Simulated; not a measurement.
**BaCoSO: density, localisation and related maps**

Input

```
crystal:
  lattice:
    - [8.07084, 0.0, 0.0]
    - [2.01771, 6.456897, 0.0]
    - [0.0, 0.0, 6.179544]
  atoms:
    - { symbol: Ba, position: [0.306811, 0.772756, 0.25] }
    - { symbol: Ba, position: [0.806811, 0.772756, 0.25] }
    - { symbol: Ba, position: [0.193189, 0.227244, 0.75] }
    - { symbol: Ba, position: [0.693189, 0.227244, 0.75] }
    - { symbol: Co, position: [0.4528195, 0.188722, 0.25], spin: 3.0 }
    - { symbol: Co, position: [0.9528195, 0.188722, 0.25], spin: -3.0 }
    - { symbol: Co, position: [0.0471805, 0.811278, 0.75], spin: 3.0 }
    - { symbol: Co, position: [0.5471805, 0.811278, 0.75], spin: -3.0 }
    - { symbol: S, position: [0.1547835, 0.380866, 0.25] }
    - { symbol: S, position: [0.6547835, 0.380866, 0.25] }
    - { symbol: S, position: [0.3452165, 0.619134, 0.75] }
    - { symbol: S, position: [0.8452165, 0.619134, 0.75] }
    - { symbol: O, position: [0.0, 0.0, 0.5] }
    - { symbol: O, position: [0.5, 0.0, 0.5] }
    - { symbol: O, position: [0.0, 0.0, 0.0] }
    - { symbol: O, position: [0.5, 0.0, 0.0] }
magnetization:
  spin_polarized: true
scf:
  occupations: { method: gaussian, width: 0.02 }
output:
  forces: true
  stress: true
  populations: true
  write_density: true
  write_potential: true
  elf: true
  volumetric_format: npy
hamiltonian:
  hubbard: { sites: [{ species: Co, l: d, u_eff: 2.0 }] }
  xc: pbe
kpoints:
  mp_grid: { grid: [4, 6, 5] }
```

Run with:

```sh
dft run input.yaml --threads 4 --pin off --max-ram 10240MiB --backend cpu --events-out ev --progress --plain --runs-dir out
```

Below, planes, directions and counts refer to the cell of the magnetic structure (a = 6.76 Å, b = 6.18 Å, c = 8.07 Å, α = 90.00°, β = 107.35°, γ = 90.00°).

Space group Cmcm; a structure from a database of computed crystals, not necessarily the ambient phase; computed pressure about −2 GPa in this cell; Hubbard U of 2 eV on Co d only; spin-polarised.

The calculation used DFT PBE+U, scalar-relativistic, plane waves, PAW.

The density is the valence pseudo-density of a PAW calculation; it isn't the true density close to the nuclei.

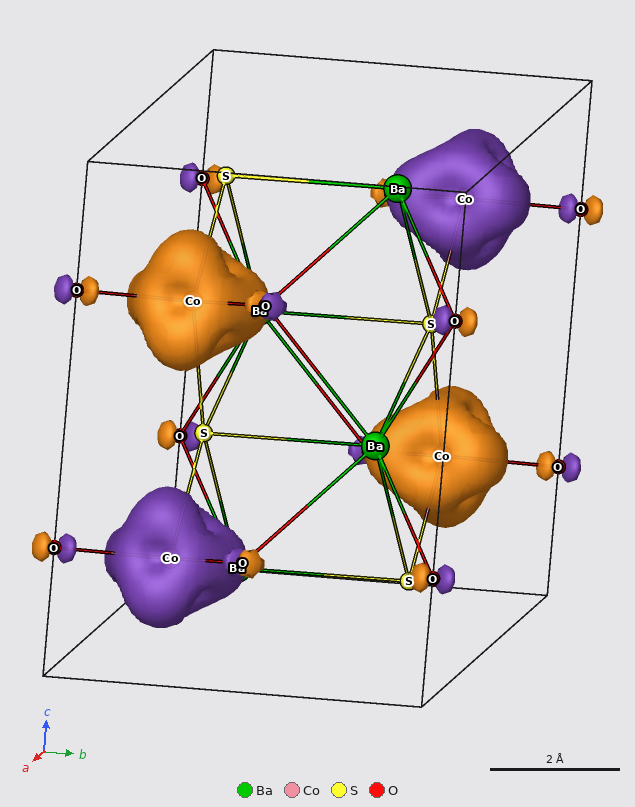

Figure 1. Isosurfaces of the magnetisation density (up minus down) at +0.05 (orange) and −0.05 e/Å³ (purple), seen slightly off an axis. Sticks mark near contacts.

Question: Which atoms carry the moments, and with what signs?

Answer: The spin density sits on Co: +2.2 μB (×2) and −2.2 μB (×2) in one cell of 16 atoms: antiferromagnetic in this solution, which needn't be the ground state, with every nearest magnetic neighbour opposed. The cell of the calculation (16 atoms) carries 0.0 μB of net spin moment.

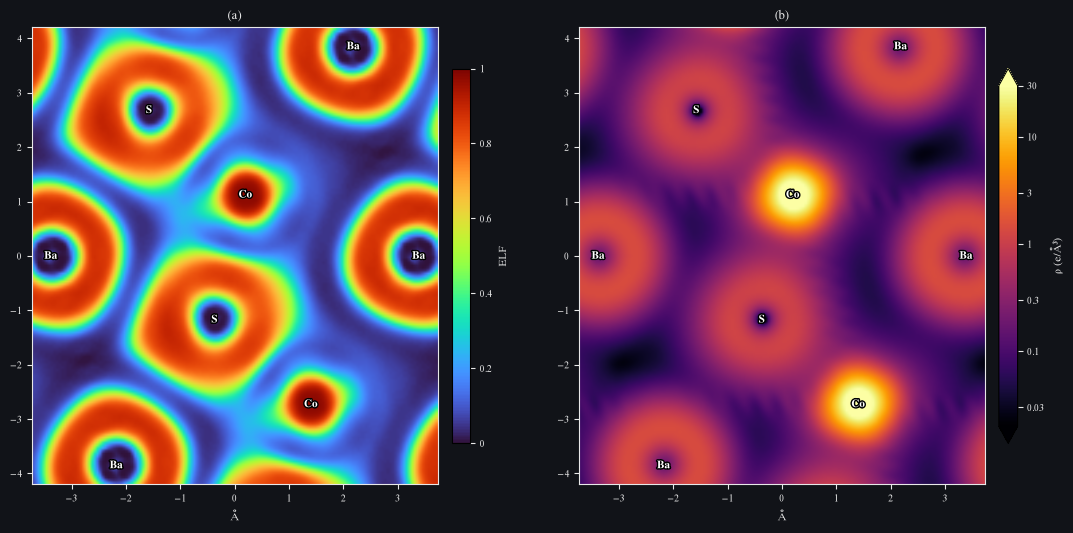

Figure 2. (a) electron localisation function; (b) valence charge density (pseudo) on the (010) plane of the cell of the magnetic structure.

Question: Read the bonding off the picture.

Answer:
- The section cuts through Ba, Co and S sites.
- Co–S (2.37 Å): the density is about 0.48 e/Å³ at the midpoint; the ELF peaks at about 0.85 in the valence shell of S, 0.8 Å from its nucleus, and is about 0.50 at the midpoint.
- Ba–S (3.24 Å): ρ is about 0.13 e/Å³ halfway; the ELF peaks at about 0.85 in the valence shell of S, 0.8 Å from its nucleus, and drops to about 0.10 between the two atoms; an ionic contact with no shared pair.
- Between the atoms the lowest density in this plane is 0.02 e/Å³.
- The features right at Ba and Co lie inside the PAW spheres, where the map follows smoothed inner orbitals and isn't to be read closely.

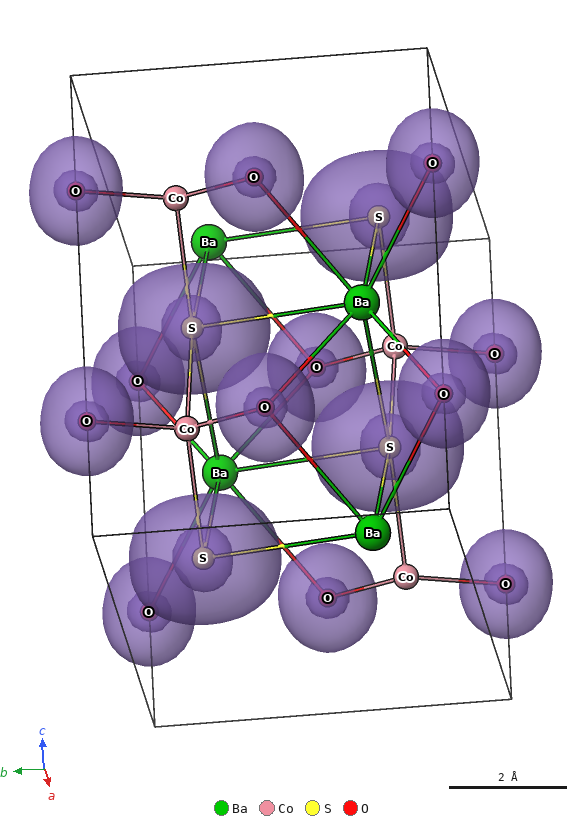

Figure 3. Isosurface of the ELF at 0.7 (purple), seen at an oblique angle. Core shells and regions of very low density are left out. Sticks mark near contacts.

Question: Identify the bonds, lone pairs and shells in this picture.

Answer: The ELF exceeds this value in four regions wrapped around O (the valence shell of each) and four regions wrapped around S (the valence shell of each), counted in one cell of 16 atoms. Any copies at cell faces, edges or corners count once. Along the contacts the grid gives the following. Co–O (1.97 Å): the ELF peaks at about 0.80 in the valence shell of O, 0.6 Å from its nucleus, and is about 0.15 at the midpoint: no localised pair shows between them.

Question: Metal or insulator at this level of theory?

Answer: It is gapped, with a Kohn–Sham gap of 1.6 eV on the k-point mesh, an upper bound to the gap of this method.

The PBE+U single point behind this (16 atoms in its input) took 1.7 min of wall time on 4 threads of AMD EPYC 7R43 (Zen 3), with a peak memory of 2.7 GiB. The host was shared, so the time is rough. The program was a development build.
